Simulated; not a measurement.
## MnSe: single-point calculation

- system: MnSe (Fm-3m, 4 atoms in the cell)
- method: DFT PBE+U, scalar-relativistic, plane waves, PAW, Ueff = 3.9 eV on Mn d, spin-polarised

The structure derives from an entry of the Crystallography Open Database. Figures and captions count atoms from 1; the log counts them from 0 in places.

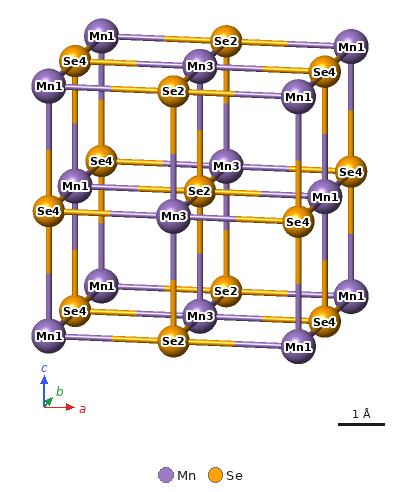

**Figure 1.** The input geometry (ball-and-stick view of the cell 2 times as large as that of the calculation, set on its symmetry axes, seen slightly off an axis; atoms are numbered from 1 in the order of the input).

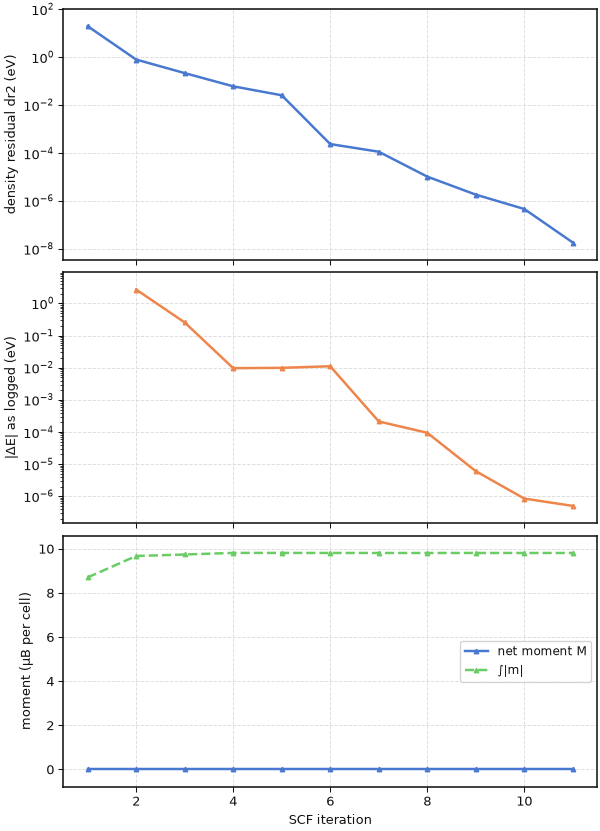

**Figure 2.** Convergence of the self-consistent field: density residual dr2, size of the energy change and magnetic moment against the SCF iteration. The residual falls at every step. The net moment stays at 0.0 μB per cell.

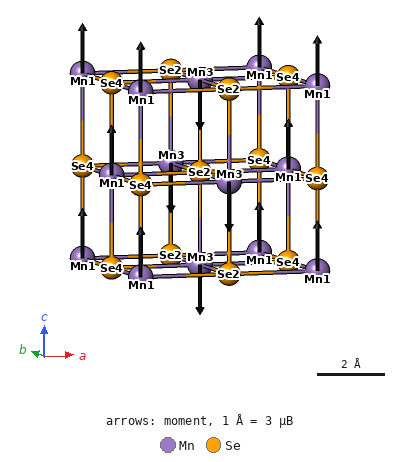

**Figure 3.** Magnetic moments of the sites as black arrows (ball-and-stick view of the cell 2 times as large as that of the calculation, set on its symmetry axes, seen slightly off an axis; atoms are numbered from 1 in the order of the input); small moments hardly show. The run is collinear, so the axis drawn is arbitrary. Site moments: Mn1 (4.59 μB); Mn3 (−4.59 μB). They are counted near the atoms and needn't add up to the moment of the cell.

The input and output of the run follow.

The input
```yaml
crystal:
  lattice:
    - [0.0, 2.7809858721, -2.7809858721]
    - [0.0, 2.7809858721, 2.7809858721]
    - [5.5619717442, 0.0, 0.0]
  atoms:
    - { symbol: Mn, position: [0.0, 0.0, 0.0], spin: 5.0 }
    - { symbol: Se, position: [0.0, 1.0, 0.5] }
    - { symbol: Mn, position: [0.5, 0.5, 0.5], spin: -5.0 }
    - { symbol: Se, position: [0.5, 1.5, 1.0] }
basis:
  ecutwfc: 420
  ecutrho_ratio: 4
kpoints:
  mp_grid: { grid: [4, 4, 3] }
hamiltonian:
  xc: pbe
  hubbard: { sites: [{ species: Mn, l: d, u_eff: 3.9 }] }
scf:
  occupations: { method: gaussian, width: 0.05 }
output:
  forces: true
  stress: true
  eigenvalues: true
  populations: true
  hubbard: { sites: [{ species: Mn, l: d }] }
magnetization:
  spin_polarized: true
```

Launched with:
```bash
dft run input.yaml --threads 8 --pin off --max-ram 22528MiB --backend cpu --events-out ev --progress --plain --runs-dir out
```

The program's output
```
Mn: projections on atomic orbitals take those of the free atom [Ne] 3s2 3p6 3d5 4s2, of charge +0.00 (hamiltonian.pseudopotentials.projection_atoms); the dataset's partial waves leave at most 9.0e-7 of an orbital's norm unspanned inside its sphere
Se: projections on atomic orbitals take those of the free atom [Ar] 3d10 4s2 4p4, of charge +0.00 (hamiltonian.pseudopotentials.projection_atoms); the dataset's partial waves leave at most 2.3e-6 of an orbital's norm unspanned inside its sphere
Engine: dft, x86_64-unknown-linux-gnu
Pseudopotentials: kind: paw
Pseudopotential: Mn, paw, valence charge 15, recommended cutoff 420 eV (normal), Mn.paw
Pseudopotential: Se, paw, valence charge 16, recommended cutoff 420 eV (normal), Se.paw
Functional definition: PBE
  parameter kappa = 0.804
  parameter beta = 0.06672455060314922
  exchange = pbe_x(kappa = kappa, mu = beta*pi^2/3)
  correlation = pbe_c(beta = beta)
Crystal: 4 atoms, lattice volume = 86.031 Å³
Basis set: ecut = 420 eV, 1715 PW (Γ), exchange–correlation on 54×54×80 points (8 copies of the dense FFT grid, shifted against one another)
Bands: 44, of which v1, the nominal top of the filled ones, is band 31 counted from 1 (30 counted from 0)
Symmetry: 16 space group operations
Space group: P4/mmm (ITA 123), of the structure as read, at distance tolerance 4.4e-5 Å
Magnetic group: BNS 123.350 (UNI 1010), of the structure as read, at distance tolerance 4.4e-5 Å
k-points: 12 of 48
Non-local potential: Mn, projectors of the file, l = 0: 3, l = 1: 2, l = 2: 3, l = 3: 1
Non-local potential: Se, projectors of the file, l = 0: 2, l = 1: 2, l = 2: 3, l = 3: 1
PAW form: soft (Blöchl's): semilocal exchange-correlation on the pseudo side does not see the compensation charge
PAW one-centre angular grid: Mn, 590 points (default); XC on 64 Gauss nodes
PAW one-centre angular grid: Se, 590 points (default); XC on 64 Gauss nodes
Initial density: superposition of atomic densities (chi_scale 0.1, normalization cell, long waves kept (reshape's long-wave potential 0.00 eV rms))
Starting moments: Σ|m| = 10 μB on 2 of 4 sites
Starting magnetic order: antiferromagnet; a translation exchanges its spin sublattices: spin-degenerate at every k-point
Initial wavefunctions: pseudopotential atomic-orbital guess
Functional: x = pbe(κ = 0.804, μ = 0.2195149727645171), c = pbe(β = 0.06672455060314922)
the translation (0.5, 0.5, 0.5) carries every atom to within crystal.symmetry.tolerance of an atom of its element with the starting moment reversed, but both spin channels are solved: the dense FFT box has an odd point count along it
SCF iter   1: F=—  HF=-18738.143342 eV  |F-HF|=—  |Δ(HF+E_count)|=         —  Δρ=7.93e-2 (↑7.93e-2 ↓7.93e-2)  dr2=2.00e1  dr2_m=5.28e-1  M=-0.000 μB ∫|m|=8.698 μB  β_m=0.30  ethr=3.10e-3  ⟨swp⟩=5.1  Hψ=3613  notcnv=0  defer=4
preconditioner: auto → Resta (q_TF=auto, 2.583 Å⁻¹)  ε∞=5.0  [insulator: Δε(μ)=0.064 eV  Ē_g=10.247 eV  σ=0.050 eV  W_gap=0.62  n_scr=28 (ndim 8)  ℏωp=20.4 eV  f_vac=0.000  D(μ)=1.79/eV (n_scr^D=6)  ε∞_Penn≈5.0]
spin=Collinear: Resta preconditioning applied to the charge; magnetization (m = ρ↑ − ρ↓) channel mixes plain (no charge-response kernel on spin).
SCF iter   2: F=—  HF=-18735.443182 eV  |F-HF|=—  |Δ(HF+E_count)|=    2.70e0  Δρ=1.95e-2 (↑1.95e-2 ↓1.95e-2)  dr2=8.09e-1  dr2_m=9.85e-2  M=-0.000 μB ∫|m|=9.668 μB  β_m=1.00  ethr=3.10e-3  ⟨swp⟩=3.3  Hψ=2322  notcnv=0  defer=140
SCF iter   3: F=—  HF=-18735.699671 eV  |F-HF|=—  |Δ(HF+E_count)|=   2.56e-1  Δρ=1.01e-2 (↑1.01e-2 ↓1.01e-2)  dr2=2.20e-1  dr2_m=6.48e-3  M=0.000 μB ∫|m|=9.736 μB  β_m=1.00  ethr=1.30e-3  ⟨swp⟩=2.3  Hψ=1709  notcnv=0  defer=146
SCF iter   4: F=—  HF=-18735.709348 eV  |F-HF|=—  |Δ(HF+E_count)|=   9.68e-3  Δρ=4.18e-3 (↑4.18e-3 ↓4.18e-3)  dr2=6.18e-2  dr2_m=1.29e-3  M=0.000 μB ∫|m|=9.808 μB  β_m=0.30  ethr=3.55e-4  ⟨swp⟩=3.3  Hψ=2018  notcnv=0  defer=146
Mixer restart at iter 4: flushing history
spin-set hold released at iteration 4 (site moments contracting): the magnetisation degrees of freedom join the quasi-Newton model from the next iteration; the mixer history was flushed
SCF iter   5: F=—  HF=-18735.719261 eV  |F-HF|=—  |Δ(HF+E_count)|=   9.91e-3  Δρ=2.61e-3 (↑2.61e-3 ↓2.61e-3)  dr2=2.61e-2  dr2_m=5.76e-4  M=0.000 μB ∫|m|=9.807 μB  β_m=0.63  ethr=9.98e-5  ⟨swp⟩=2.2  Hψ=1410  notcnv=0  defer=138
SCF iter   6: F=—  HF=-18735.730317 eV  |F-HF|=—  |Δ(HF+E_count)|=   1.11e-2  Δρ=5.20e-4 (↑5.20e-4 ↓5.18e-4)  dr2=2.40e-4  dr2_m=1.18e-4  M=-0.000 μB ∫|m|=9.806 μB  β_m=0.64  ethr=4.20e-5  ⟨swp⟩=2.0  Hψ=1813  notcnv=0  defer=138
SCF iter   7: F=—  HF=-18735.730530 eV  |F-HF|=—  |Δ(HF+E_count)|=   2.13e-4  Δρ=2.56e-4 (↑2.56e-4 ↓2.56e-4)  dr2=1.15e-4  dr2_m=8.92e-6  M=-0.000 μB ∫|m|=9.805 μB  β_m=0.82  ethr=3.88e-7  ⟨swp⟩=2.0  Hψ=1826  notcnv=0  defer=138
SCF iter   8: F=—  HF=-18735.730625 eV  |F-HF|=—  |Δ(HF+E_count)|=   9.46e-5  Δρ=7.39e-5 (↑7.39e-5 ↓7.25e-5)  dr2=1.05e-5  dr2_m=1.96e-6  M=-0.000 μB ∫|m|=9.805 μB  β_m=0.81  ethr=1.86e-7  ⟨swp⟩=2.0  Hψ=1312  notcnv=0  defer=138
SCF iter   9: F=—  HF=-18735.730631 eV  |F-HF|=—  |Δ(HF+E_count)|=   6.06e-6  Δρ=3.14e-5 (↑3.07e-5 ↓3.14e-5)  dr2=1.86e-6  dr2_m=2.14e-7  M=0.000 μB ∫|m|=9.805 μB  β_m=0.78  ethr=1.70e-8  ⟨swp⟩=2.0  Hψ=1550  notcnv=0  defer=138
SCF iter  10: F=—  HF=-18735.730631 eV  |F-HF|=—  |Δ(HF+E_count)|=   8.50e-7  Δρ=1.07e-5 (↑1.07e-5 ↓1.06e-5)  dr2=4.67e-7  dr2_m=2.66e-9  M=-0.000 μB ∫|m|=9.805 μB  β_m=0.89  ethr=2.99e-9  ⟨swp⟩=2.0  Hψ=1542  notcnv=0  defer=138
SCF iter  11: F=-18735.730632 eV  HF=-18735.730632 eV  |F-HF|=1.10e-8  |Δ(HF+E_count)|=   5.03e-7  Δρ=2.39e-6 (↑2.39e-6 ↓2.17e-6)  dr2=1.86e-8  dr2_m=5.34e-10  M=0.000 μB ∫|m|=9.805 μB  ethr=1.61e-10  ⟨swp⟩=8.8  Hψ=5141  notcnv=0
SCF 1 converged in 11 iterations: F = -18735.730632 eV  dr2 = 1.86e-8
  greatest PAW one-centre occupation: 1.003 electrons in one spin orbital (limit 2), on the Mn atom at site 2 (counted from 0), in its partial waves of l = 1
SCF converged after 11 iterations
Magnetization: 0.0000 μB (31.0000 up, 31.0000 down)
Absolute magnetization: 9.8042 μB (∫|ρ↑−ρ↓|, with the PAW one-centre terms)
Spin contamination: 5.0097 ħ² per cell (⟨S²⟩ above its minimum at these occupations)
Per-site moments (μB) at R_I (Å): [(4.587221335696065, 1.14715667224125), (-0.02593865848276536, 1.14715667224125), (-4.587221119756266, 1.14715667224125), (0.025938896201209583, 1.14715667224125)]
Free energy (F): -18735.730632 eV
Harris-Foulkes:  -18735.730632 eV  (|F-HF|=1.10e-8)
Internal energy: -18735.730632 eV  (E = F + TS)
E sigma→0 (E₀):  -18735.730632 eV
Entropy (-TS):   -0.000000 eV (-0.000 meV/atom)
Fermi energy:    9.969730 eV
--- Per-component energies (eV) ---
  E_band       = -1372.759370
  E_kinetic    = 830.382045
  E_local      = -9063.307875  (includes V_loc(G=0)·N_el)
  E_nonlocal   = -685.603449
  E_hartree    = 4111.092764
  E_xc         = -428.925029
  E_vxc        = -478.109740  (∫ρ·V_xc dr)
  E_hubbard    = 0.994646  (on-site DFT+U / exact-exchange correction)
  E_vhub       = -18.451694  (the Hubbard potential's part of the band-sum identity)
  E_paw        = -6436.706423  (= ΣΔE_a)
  E_vpaw       = -179.843647  (= ΣTr[D̂ρ^β])
  E_aug_tail   = -0.001308  (compensation charges beyond the density's cutoff)
  E_ewald      = -7063.656003
  E_smearing   = -0.000000  (= −TS)
  E_closure    = 0.000000  (closes the sum)
  Σ components = -18735.730632   (vs F -18735.730632, Δ=0.00e0)
--- Forces (eV/Å), atoms counted from 1 ---
  atom   1  Mn     0.00000000     0.00000000     0.00000000
  atom   2  Se     0.00000000     0.00000000     0.00000000
  atom   3  Mn     0.00000000    -0.00000000    -0.00000000
  atom   4  Se     0.00000000     0.00000000     0.00000000
  max |Σ_I F_I| component: 1.10e-29 eV/Å
--- Stress (GPa, compression-positive) ---
       -0.432024       0.000000      -0.000000
        0.000000      -0.097715      -0.000000
       -0.000000       0.000000      -0.097715
  P = ⅓ Tr σ = -0.2092 GPa (-2.092 kbar)
--- Band table (eV; the first three rows and the last of 24) ---
  k-point 0 ↑: bands = ["-72.5853", "-67.6085", "-41.3247", "-41.3182", "-41.3182", "-37.1959", "-37.1894", "-37.1892", "-37.1892", "-37.1879", "-37.1863", "-37.1844", "-37.1838", "-37.1816", "-37.1816", "-36.4374", "-36.4323", "-36.4323", "-3.6608", "-2.5543", "4.1347", "4.4473", "4.4723", "4.4723", "4.7812", "5.1343", "7.4114", "7.4114", "9.0119", "9.0123", "9.0123", "10.4317", "11.5656", "11.8138", "11.9791", "12.3339", "12.5310", "12.5310", "15.8009", "18.7825", "18.7825", "18.8896", "19.7622", "20.0382"]
  k-point 1 ↑: bands = ["-72.5853", "-67.6085", "-41.3248", "-41.3182", "-41.3182", "-37.1969", "-37.1894", "-37.1892", "-37.1892", "-37.1879", "-37.1861", "-37.1844", "-37.1839", "-37.1816", "-37.1816", "-36.4364", "-36.4323", "-36.4323", "-3.3887", "-2.8175", "3.9826", "4.1381", "4.4275", "4.4275", "4.4480", "6.0607", "7.6087", "7.7530", "7.7530", "8.6020", "8.6020", "11.5818", "11.9626", "11.9779", "12.2907", "12.7888", "12.7888", "14.1864", "15.8873", "16.4986", "17.4505", "18.3811", "18.5210", "18.5210"]
  k-point 2 ↑: bands = ["-72.5852", "-67.6085", "-41.3246", "-41.3190", "-41.3182", "-37.1958", "-37.1892", "-37.1892", "-37.1891", "-37.1889", "-37.1866", "-37.1842", "-37.1838", "-37.1817", "-37.1816", "-36.4373", "-36.4330", "-36.4312", "-3.3473", "-2.5050", "4.0346", "4.1454", "4.2277", "4.4855", "4.6323", "5.7674", "6.1745", "7.0678", "7.7550", "8.4650", "9.1978", "11.9082", "12.2401", "12.5670", "12.5699", "12.6665", "12.7728", "13.9754", "16.3739", "17.0476", "17.3589", "17.3707", "18.7087", "19.1087"]
  k-point 11 ↓: bands = ["-72.5851", "-67.6084", "-41.3246", "-41.3195", "-41.3195", "-37.1967", "-37.1894", "-37.1893", "-37.1893", "-37.1881", "-37.1859", "-37.1837", "-37.1834", "-37.1816", "-37.1816", "-36.4361", "-36.4342", "-36.4342", "-2.6048", "-2.3859", "4.1566", "4.1566", "4.1612", "4.6752", "5.0540", "5.6224", "5.6224", "6.8242", "6.8426", "6.8426", "7.0676", "12.0504", "12.2295", "12.4252", "12.4252", "12.6763", "13.0252", "14.0346", "16.5648", "16.5648", "17.2515", "18.4466", "18.6515", "18.6515"]
Occupation matrices written to [file]
--- Löwdin populations: 4 sites ---
  site symbol       q [e]    m [muB]
     0     Mn     13.8335     4.7943
     1     Se     17.0290    -0.0470
     2     Mn     13.8335    -4.7943
     3     Se     17.0290     0.0470
  spilling = 0.004436 (of n_electrons = 62.000000)
--- Occupation matrices: 2 shells (run DFT+U table (all-electron-ortho-atomic); ε = 3.88e-4) ---
  Mn0 d_3D: site group Oh (m-3m); on the run's cell D4h (4/mmm)
  Mn0 d_3D up     Tr n = 4.9829  λ = 0.994 0.994 0.998 0.998 0.999  [x2-y2 0.75 (Eg 1.00) Eg(1.00)/A1g(1.00) | z2 0.75 (Eg 1.00) Eg(1.00)/B2g(1.00) | 3× xz 0.33 (T2g 1.00) T2g(1.00)/Eg(0.67)]
  Mn0 d_3D dn     Tr n = 0.2584  λ = 0.019 0.022 0.022 0.095 0.100  [yz 1.00 (T2g 1.00) T2g(1.00)/B1g(1.00) | 2× xz 0.50 (T2g 1.00) T2g(1.00)/Eg(1.00) | x2-y2 0.75 (Eg 1.00) Eg(1.00)/A1g(1.00) | z2 0.75 (Eg 1.00) Eg(1.00)/B2g(1.00)]
  Mn2 d_3D: site group Oh (m-3m); on the run's cell D4h (4/mmm)
  Mn2 d_3D up     Tr n = 0.2584  λ = 0.019 0.022 0.022 0.095 0.100  [yz 1.00 (T2g 1.00) T2g(1.00)/B1g(1.00) | 2× xz 0.50 (T2g 1.00) T2g(1.00)/Eg(1.00) | x2-y2 0.75 (Eg 1.00) Eg(1.00)/A1g(1.00) | z2 0.75 (Eg 1.00) Eg(1.00)/B2g(1.00)]
  Mn2 d_3D dn     Tr n = 4.9829  λ = 0.994 0.994 0.998 0.998 0.999  [x2-y2 0.75 (Eg 1.00) Eg(1.00)/A1g(1.00) | z2 0.75 (Eg 1.00) Eg(1.00)/B2g(1.00) | 3× xz 0.33 (T2g 1.00) T2g(1.00)/Eg(0.67)]
  Tr n, λ and their labels are of the run-group-symmetrised matrices; stabiliser: 32 of 64 elements of G0×{1,Θ} (closed), max defect 5.4e-7 at τ = 8.2e-5
```

File populations.tsv
```
# site	symbol	l	j	q_up	q_dn
# orbitals = lowdin
# n_electrons = 62.000000
# spilling = 0.004436
# projection_atom_Mn: [Ne] 3s2 3p6 3d5 4s2
# projection_atom_Se: [Ar] 3d10 4s2 4p4
0	Mn	0_3S	-	0.999818	0.999889
0	Mn	0_4S	-	0.330161	0.247674
0	Mn	1_3P	-	2.999586	2.999375
0	Mn	2_3D	-	4.984318	0.272692
1	Se	0_4S	-	0.936664	0.944457
1	Se	1_4P	-	2.554394	2.593598
1	Se	2_3D	-	4.999926	4.999942
2	Mn	0_3S	-	0.999889	0.999818
2	Mn	0_4S	-	0.247674	0.330161
2	Mn	1_3P	-	2.999375	2.999586
2	Mn	2_3D	-	0.272691	4.984318
3	Se	0_4S	-	0.944457	0.936664
3	Se	1_4P	-	2.593598	2.554394
3	Se	2_3D	-	4.999942	4.999926
```

Key numbers

| quantity | value |
| --- | --- |
| outcome | converged |
| space group (tolerance 0.01 Å) | Fm-3m (225) |
| electrons treated | 62 |
| free energy | −18735.7306 eV |
| Fermi energy | 9.970 eV |
| gap on the k-point mesh | 0.34 eV |
| net moment of the cell | 0.00 μB |
| integrated absolute moment | 9.80 μB |
| pressure | −0.21 GPa |
| largest force (length of the vector) | under 0.001 eV/Å |
| hardware | 8 threads of Intel Xeon @ 2.70GHz, 189 GiB of memory available, shared host |
| wall time | 3.5 s (CPU time 15 s) |
| peak memory | 0.57 GiB |
